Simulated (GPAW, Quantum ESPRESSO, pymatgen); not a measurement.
# Beryllium: is the PBE cell converged?

A determination of Beryllium (Acta Crystallographica, Section B 40 169 1984; from the Crystallography Open Database) has the symmetry P6_3/mmc by its coordinates and, in the standard setting, a = 2.2853 Å, c = 3.5842 Å; the temperature isn't stated. Of 2 other database entries left by a screen for date, conditions and known doubts (one for each paper, copies merged, outliers from papers on other subjects dropped), 2 agree within 0.3 % on the edges; their volumes differ by +0.1 to +0.1 %. The database also has entries of this formula in P2_12_12, which weren't examined. The calculations give a static lattice, without the thermal and zero-point expansion that the measured cell holds, so a cell somewhat smaller than measured can be the better one. The base settings aren't converged: a higher cutoff moves the PBE volume by +0.4 %. The base settings aren't converged: a denser mesh moves the PBE edges by up to 0.24 %. Before PBE is judged against this, how far do numerical settings and the program move its result?

Method: plane-wave DFT, scalar-relativistic, without spin-orbit coupling; levels PBE, program as each step says, in Quantum ESPRESSO 7.5.

**1. Starting point**

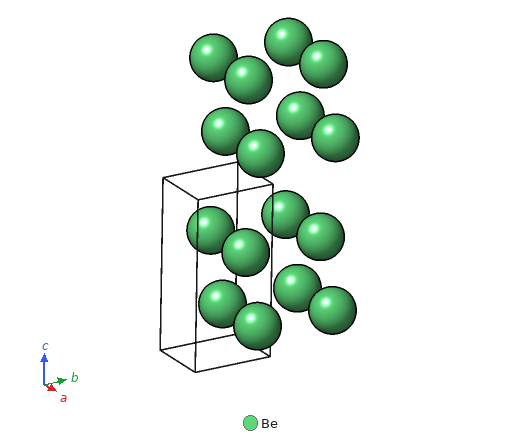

Start, viewed slightly off an axis; beryllium green. 2×2×2 cells are drawn.

Structure file:

```cif
data_structure
_symmetry_space_group_name_H-M 'P6_3/mmc'
_symmetry_Int_Tables_number 194
_cell_length_a 2.2853
_cell_length_b 2.2853
_cell_length_c 3.5842
_cell_angle_alpha 90.000
_cell_angle_beta 90.000
_cell_angle_gamma 120.000
_cell_volume 16.21
loop_
_atom_site_label
_atom_site_type_symbol
_atom_site_symmetry_multiplicity
_atom_site_Wyckoff_symbol
_atom_site_fract_x
_atom_site_fract_y
_atom_site_fract_z
_atom_site_occupancy
Be1 Be 2 c 0.33333 0.66667 0.25000 1
```

**2. PBE, the base run (Quantum ESPRESSO, GBRV 1.5 ultrasoft)**

The work starts with PBE at the base settings of this series. The cutoff is 544 eV.

Contents of pw.in:

```
&control
  calculation = 'vc-relax'
  pseudo_dir = './'
  outdir = './tmp'
  disk_io = 'none'
  tstress = .true.
  tprnfor = .true.
  forc_conv_thr = 3.89e-04
  etot_conv_thr = 1.0e-4
  nstep = 60
/
&system
  ibrav = 0
  nat = 2
  ntyp = 1
  ecutwfc = 40
  ecutrho = 240
  occupations = 'smearing'
  smearing = 'fd'
  degauss = 0.00367
/
&electrons
  conv_thr = 1.0e-08
  mixing_beta = 0.4
  electron_maxstep = 120
/
&ions
/
&cell
  press_conv_thr = 0.15
/
ATOMIC_SPECIES
  Be 9.012 be_pbe_v1.4.uspp.F.UPF
CELL_PARAMETERS angstrom
  2.28530000 0.00000000 0.00000000
  -1.14265000 1.97912786 0.00000000
  0.00000000 0.00000000 3.58420000
ATOMIC_POSITIONS crystal
  Be 0.33333333 0.66666667 0.25000000
  Be 0.66666667 0.33333333 0.75000000
K_POINTS automatic
  16 16 9 0 0 0
```

Started as:

```console
OMP_NUM_THREADS=1 mpirun -n 4 pw.x -nk 4 -in pw.in > pw.x.log
```

What it wrote:

```text
Program PWSCF v.7.5 starts

     This program is part of the open-source Quantum ESPRESSO suite
     for quantum simulation of materials; please cite
         "P. Giannozzi et al., J. Phys.:Condens. Matter 21 395502 (2009);
         "P. Giannozzi et al., J. Phys.:Condens. Matter 29 465901 (2017);
         "P. Giannozzi et al., J. Chem. Phys. 152 154105 (2020);
          URL
     in publications or presentations arising from this work. More details at

     Parallel version (MPI & OpenMP), running on       4 processor cores
     Number of MPI processes:                 4
     Threads/MPI process:                     1

     MPI processes distributed on     1 nodes
     50401 MiB available memory on the printing compute node when the environment starts

     Current dimensions of program PWSCF are:
     Max number of different atomic species (ntypx) = 10
     Max number of k-points (npk) =  40000
     Max angular momentum in pseudopotentials (lmaxx) =  4
     Message from routine setup:
     using ibrav=0 with symmetry is DISCOURAGED, use correct ibrav instead

     K-points division:     npool     =       4
     Subspace diagonalization in iterative solution of the eigenvalue problem:
     a serial algorithm will be used

     G-vector sticks info
     --------------------
     sticks:   dense  smooth     PW     G-vecs:    dense   smooth      PW
     Sum         313     199     73                 6861     3741     723

     Using Slab Decomposition

     bravais-lattice index     =            0
     lattice parameter (alat)  =       4.3186  a.u.
     unit-cell volume          =     109.3971 (a.u.)^3
     number of atoms/cell      =            2
     number of atomic types    =            1
     number of electrons       =         8.00
     number of Kohn-Sham states=            8
     kinetic-energy cutoff     =      40.0000  Ry
     charge density cutoff     =     240.0000  Ry
     scf convergence threshold =      1.0E-08
     mixing beta               =       0.4000
     number of iterations used =            8  plain     mixing
     energy convergence thresh.=      1.0E-04
     force convergence thresh. =      3.9E-04
     press convergence thresh. =      1.5E-01
     Exchange-correlation=  SLA  PW   PBX  PBC
                           (   1   4   3   4   0   0   0)
     nstep                     =           60

     celldm(1)=   4.318591  celldm(2)=   0.000000  celldm(3)=   0.000000
     celldm(4)=   0.000000  celldm(5)=   0.000000  celldm(6)=   0.000000

     crystal axes: (cart. coord. in units of alat)
               a(1) = (   1.000000   0.000000   0.000000 )
               a(2) = (  -0.500000   0.866025   0.000000 )
               a(3) = (   0.000000   0.000000   1.568372 )

     reciprocal axes: (cart. coord. in units 2 pi/alat)
               b(1) = (  1.000000  0.577350 -0.000000 )
               b(2) = (  0.000000  1.154701  0.000000 )
               b(3) = (  0.000000 -0.000000  0.637604 )

     PseudoPot. # 1 for Be read from file:
     ./be_pbe_v1.4.uspp.F.UPF
     Pseudo is Ultrasoft, Zval =  4.0
     Generated by new atomic code, or converted to UPF format
     Using radial grid of  769 points,  6 beta functions with:
                l(1) =   0
                l(2) =   0
                l(3) =   0
                l(4) =   1
                l(5) =   1
                l(6) =   2
     Q(r) pseudized with 10 coefficients,  rinner =    1.000   1.000   1.000
                                                       1.000   1.000

     atomic species   valence    mass     pseudopotential
     Be                4.00     9.01200     Be( 1.00)

     24 Sym. Ops., with inversion, found (12 have fractional translation)

   Cartesian axes

     site n.     atom                  positions (alat units)
         1        Be     tau(   1) = (  -0.0000000   0.5773503   0.3920929  )
         2        Be     tau(   2) = (   0.5000000   0.2886751   1.1762788  )

     number of k points=   150  Fermi-Dirac smearing, width (Ry)=  0.0037
     [... k-point list left out ...]

     Dense  grid:     6861 G-vectors     FFT dimensions: (  24,  24,  36)

     Smooth grid:     3741 G-vectors     FFT dimensions: (  18,  18,  30)

     Estimated max dynamical RAM per process >      12.74 MB

     Estimated total dynamical RAM >      45.92 MB

     Initial potential from superposition of free atoms

     starting charge       7.9997, renormalised to       8.0000
     Starting wfcs are   10 randomized atomic wfcs

     total cpu time spent up to now is        0.4 secs

     per-process dynamical memory:    13.1 Mb

     Self-consistent Calculation

     iteration #  1     ecut=    40.00 Ry     beta= 0.40
     Davidson diagonalization with overlap
     ethr =  1.00E-02,  avg # of iterations =  2.4

     Threshold (ethr) on eigenvalues was too large:
     Diagonalizing with lowered threshold

     Davidson diagonalization with overlap
     ethr =  2.76E-05,  avg # of iterations =  3.3

     total cpu time spent up to now is        1.0 secs

     total energy              =     -56.49290425 Ry
     estimated scf accuracy    <       0.00224560 Ry

     iteration #  2     ecut=    40.00 Ry     beta= 0.40
     Davidson diagonalization with overlap
     ethr =  2.81E-05,  avg # of iterations =  1.0

[...]
--------------------
     sticks:   dense  smooth     PW     G-vecs:    dense   smooth      PW
     Sum         301     199     61                 6729     3645     699

     Using Slab Decomposition

     bravais-lattice index     =            0
     lattice parameter (alat)  =       4.3186  a.u.
     unit-cell volume          =     106.8287 (a.u.)^3
     number of atoms/cell      =            2
     number of atomic types    =            1
     number of electrons       =         8.00
     number of Kohn-Sham states=            8
     kinetic-energy cutoff     =      40.0000  Ry
     charge density cutoff     =     240.0000  Ry
     scf convergence threshold =      1.0E-10
     mixing beta               =       0.4000
     number of iterations used =            8  plain     mixing
     press convergence thresh. =      1.5E-01
     Exchange-correlation=  SLA  PW   PBX  PBC
                           (   1   4   3   4   0   0   0)

     celldm(1)=   4.318591  celldm(2)=   0.000000  celldm(3)=   0.000000
     celldm(4)=   0.000000  celldm(5)=   0.000000  celldm(6)=   0.000000

     crystal axes: (cart. coord. in units of alat)
               a(1) = (   0.991662   0.000000  -0.000000 )
               a(2) = (  -0.495831   0.858805   0.000000 )
               a(3) = (  -0.000000   0.000000   1.557412 )

     reciprocal axes: (cart. coord. in units 2 pi/alat)
               b(1) = (  1.008408  0.582205 -0.000000 )
               b(2) = ( -0.000000  1.164409 -0.000000 )
               b(3) = (  0.000000 -0.000000  0.642091 )

     PseudoPot. # 1 for Be read from file:
     ./be_pbe_v1.4.uspp.F.UPF
     Pseudo is Ultrasoft, Zval =  4.0
     Generated by new atomic code, or converted to UPF format
     Using radial grid of  769 points,  6 beta functions with:
                l(1) =   0
                l(2) =   0
                l(3) =   0
                l(4) =   1
                l(5) =   1
                l(6) =   2
     Q(r) pseudized with 10 coefficients,  rinner =    1.000   1.000   1.000
                                                       1.000   1.000

     atomic species   valence    mass     pseudopotential
     Be                4.00     9.01200     Be( 1.00)

     24 Sym. Ops., with inversion, found (12 have fractional translation)

   Cartesian axes

     site n.     atom                  positions (alat units)
         1        Be     tau(   1) = (  -0.0000000   0.5725364   0.3893530  )
         2        Be     tau(   2) = (   0.4958311   0.2862682   1.1680590  )

     number of k points=   150  Fermi-Dirac smearing, width (Ry)=  0.0037
     [... k-point list left out ...]

     Dense  grid:     6729 G-vectors     FFT dimensions: (  24,  24,  36)

     Smooth grid:     3645 G-vectors     FFT dimensions: (  18,  18,  30)

     Estimated max dynamical RAM per process >      12.61 MB

     Estimated total dynamical RAM >      45.50 MB

     Initial potential from superposition of free atoms

     starting charge       7.9997, renormalised to       8.0000
     Starting wfcs are   10 randomized atomic wfcs

[...]
per-process dynamical memory:    17.5 Mb

     Self-consistent Calculation

[...]
c_bands:  1 eigenvalues not converged
[...]
total energy              =     -56.49308606 Ry
[...]
iteration #  2     ecut=    40.00 Ry     beta= 0.40
     Davidson diagonalization with overlap
     ethr =  2.83E-05,  avg # of iterations =  1.0

     total cpu time spent up to now is        6.7 secs

     total energy              =     -56.49296396 Ry
     estimated scf accuracy    <       0.00074861 Ry

     iteration #  3     ecut=    40.00 Ry     beta= 0.40
     Davidson diagonalization with overlap
     ethr =  9.36E-06,  avg # of iterations =  1.0

     total cpu time spent up to now is        6.9 secs

     total energy              =     -56.49297943 Ry
     estimated scf accuracy    <       0.00000051 Ry

     iteration #  4     ecut=    40.00 Ry     beta= 0.40
     Davidson diagonalization with overlap
     ethr =  6.40E-09,  avg # of iterations =  3.1

     total cpu time spent up to now is        7.1 secs

     total energy              =     -56.49298007 Ry
     estimated scf accuracy    <       0.00000001 Ry

     iteration #  5     ecut=    40.00 Ry     beta= 0.40
     Davidson diagonalization with overlap
     ethr =  1.26E-10,  avg # of iterations =  1.2

     total cpu time spent up to now is        7.3 secs

     total energy              =     -56.49298007 Ry
     estimated scf accuracy    <          2.4E-10 Ry

     iteration #  6     ecut=    40.00 Ry     beta= 0.40
     Davidson diagonalization with overlap
     ethr =  3.01E-12,  avg # of iterations =  1.5

     total cpu time spent up to now is        7.5 secs

     End of self-consistent calculation
     [... eigenvalues left out ...]
     the Fermi energy is     8.6880 ev

!    total energy              =     -56.49298007 Ry
     estimated scf accuracy    <          2.3E-11 Ry
     smearing contrib. (-TS)   =      -0.00006608 Ry
     internal energy E=F+TS    =     -56.49291399 Ry

     The total energy is F=E-TS. E is the sum of the following terms:
     one-electron contribution =     -30.96422942 Ry
     hartree contribution      =       9.21118248 Ry
     xc contribution           =     -10.20463158 Ry
     ewald contribution        =     -24.53523546 Ry

     convergence has been achieved in   6 iterations

     Forces acting on atoms (cartesian axes, Ry/au):

     atom    1 type  1   force =    -0.00000000   -0.00000000    0.00000000
     atom    2 type  1   force =     0.00000000    0.00000000   -0.00000000

     Total force =     0.000000     Total SCF correction =     0.000000

     Computing stress (Cartesian axis) and pressure

          total   stress  (Ry/bohr**3)                   (kbar)     P=       -1.30
  -0.00000894  -0.00000000   0.00000000           -1.32       -0.00        0.00
  -0.00000000  -0.00000894   0.00000000           -0.00       -1.32        0.00
   0.00000000   0.00000000  -0.00000854            0.00        0.00       -1.26

     Message from routine punch:
     Nothing written, as per user request (disk_io='none')

     [... timings left out ...]
=------------------------------------------------------------------------------=
   JOB DONE.
=------------------------------------------------------------------------------=
```

Run time: 8.2 s. Hardware: 4 MPI ranks of Arm Neoverse V1, shared host; peak memory 0.2 GiB.

Step by step:

```
step  energy less that of the first step (eV)  largest force (eV/Å)  volume (Å³)
   1                                   0.0000                0.0000        16.21
   2                                  -0.0031                0.0000        15.97
   3                                  -0.0036                0.0000        15.83
   4                                  -0.0036                0.0000        15.83
   5                                  -0.0036                0.0000        15.83
   6                                  -0.0023                0.0000        15.83
```

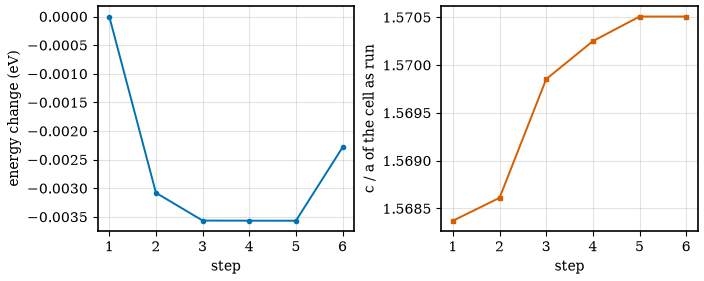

Energy and cell shape along the relaxation.

```
conventional cell, symmetrised  before  after  change
                         a (Å)   2.285  2.266  -0.8 %
                         b (Å)   2.285  2.266  -0.8 %
                         c (Å)   3.584  3.559  -0.7 %
              volume (Å³/atom)    8.11   7.92  -2.3 %
```

Final coordinates:

```xyz
2
Lattice="2.2662 0.0000 0.0000 -1.1331 1.9626 0.0000 0.0000 0.0000 3.5592" Properties=species:S:1:pos:R:3 pbc="T T T"
Be    0.0000    1.3084    0.8898
Be    1.1331    0.6542    2.6694
```

Quantum ESPRESSO ends a cell relaxation with one calculation on a basis chosen anew, whose energy isn't comparable with those of the walk. The program keeps the symmetry of the start, so no distortion to lower symmetry was tested.

Conventional cell: a = 2.2662 Å (-0.83 %), c = 3.5591 Å (-0.70 %); volume 7.915 Å³ an atom.

PBE: volume error -2.3 %.

**3. PBE, cutoff 735 eV**

This run takes the base input with another plane-wave cutoff, for wavefunctions and density alike. Stress converges more slowly with the basis than energy does, so cells feel a low cutoff first.

pw.in: that of step 2 with these lines changed.

```diff
@@ -15,4 +15,4 @@
   ntyp = 1
-  ecutwfc = 40
-  ecutrho = 240
+  ecutwfc = 54
+  ecutrho = 324
   occupations = 'smearing'
```

What it wrote:

```text
[banner, memory and clock lines left out]
Program PWSCF v.7.5 starts

          URL

     Message from routine setup:
     using ibrav=0 with symmetry is DISCOURAGED, use correct ibrav instead

     G-vector sticks info

     bravais-lattice index     =            0
     lattice parameter (alat)  =       4.3186  a.u.
     unit-cell volume          =     109.3971 (a.u.)^3
     number of atoms/cell      =            2
[...]
Computing stress (Cartesian axis) and pressure

          total   stress  (Ry/bohr**3)                   (kbar)     P=        0.05
[...]
0.00000000   0.00000045   0.00000000            0.00        0.07        0.00
   0.00000000  -0.00000000   0.00000020            0.00       -0.00        0.03

     Message from routine punch:
     Nothing written, as per user request (disk_io='none')

     [... timings left out ...]
Note: The following floating-point exceptions are signalling: IEEE_UNDERFLOW_FLAG
[key lines of the parts left out:]
!    total energy              =     -56.49335486 Ry
the Fermi energy is     8.6516 ev
convergence has been achieved in   6 iterations
```

Elapsed: 12 s, on 4 MPI ranks; peak memory 0.22 GiB; 47 s of CPU time.

Conventional cell: a = 2.2693 Å (-0.70 %), c = 3.5631 Å (-0.59 %); volume 7.945 Å³ an atom.

PBE, cutoff 735 eV: volume error -2.0 %, against -2.3 % for PBE; the edges move by 0.13 % at most.

**4. PBE, k-mesh 12×12×7**

This run takes the base input with another k-mesh, to see whether the cell has converged in Brillouin-zone sampling.

pw.in: that of step 3 with these lines changed.

```diff
@@ -15,4 +15,4 @@
   ntyp = 1
-  ecutwfc = 54
-  ecutrho = 324
+  ecutwfc = 40
+  ecutrho = 240
   occupations = 'smearing'
@@ -41,2 +41,2 @@
 K_POINTS automatic
-  16 16 9 0 0 0
+  12 12 7 0 0 0
```

What it wrote:

```text
[banner, memory and clock lines left out]
Program PWSCF v.7.5 starts

          URL

     Message from routine setup:
     using ibrav=0 with symmetry is DISCOURAGED, use correct ibrav instead

     G-vector sticks info

     bravais-lattice index     =            0
     lattice parameter (alat)  =       4.3186  a.u.
     unit-cell volume          =     109.3971 (a.u.)^3
     number of atoms/cell      =            2
[...]
Computing stress (Cartesian axis) and pressure

          total   stress  (Ry/bohr**3)                   (kbar)     P=       -1.29
[...]
0.00000000  -0.00000923  -0.00000000            0.00       -1.36       -0.00
  -0.00000000  -0.00000000  -0.00000783           -0.00       -0.00       -1.15

     Message from routine punch:
     Nothing written, as per user request (disk_io='none')

     [... timings left out ...]
Note: The following floating-point exceptions are signalling: IEEE_UNDERFLOW_FLAG
[key lines of the parts left out:]
!    total energy              =     -56.49335309 Ry
the Fermi energy is     9.1230 ev
convergence has been achieved in   6 iterations
```

Elapsed: 5.1 s, on 4 MPI ranks; peak memory 0.2 GiB.

Conventional cell: a = 2.2635 Å (-0.95 %), c = 3.5647 Å (-0.54 %); volume 7.908 Å³ an atom.

PBE, k-mesh 12×12×7: volume error -2.4 %, against -2.3 % for PBE; the edges move by 0.16 % at most.

(Continued in part 2 of 2.)

[Logs are printed without paths, hosts, clocks, repeated set-up lines and the standing remarks that a program may print on its own settings, such as how far it seeks lower states.]

[Hosts, paths, dates, database ids (printed as entryN), source tags and the programs' standing remarks are cut or masked in the printed files.]

[Quantum ESPRESSO's closing line is left out.]
